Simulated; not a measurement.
# Bands of LiC along high-symmetry lines

LiC (space group Immm, No. 71), with a = 3.652 Å, b = 4.831 Å and c = 5.434 Å. These bands were calculated with the PBEsol functional (a plane-wave cutoff of 420 eV and 8 × 8 × 8 k-points). Dots are the computed points. Zero is the top of the valence band.

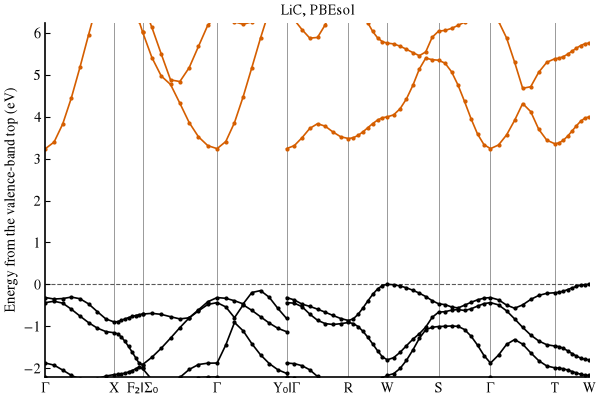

**Where on the path does the valence band peak?** At W.

**Where does the lowest empty state lie?** At Γ.

**Is the gap on this path direct, and how large is it?** Indirect, 3.24 eV; the smallest vertical gap is 3.55 eV.

PBEsol as a rule gives too small a gap, so the measured one is probably larger.

What the underlying runs cost (PBEsol, LiC, 4 atoms, k-mesh 8×8×8, cutoff 420 eV), all on 4 threads of Arm Neoverse V2, shared host:

| run | dense mesh | wall time |
| --- | --- | --- |
| relaxation of atoms | – | 3.2 s |
| SCF, dense-mesh levels and bands, from a saved state | 12×12×12 | 2.6 s |
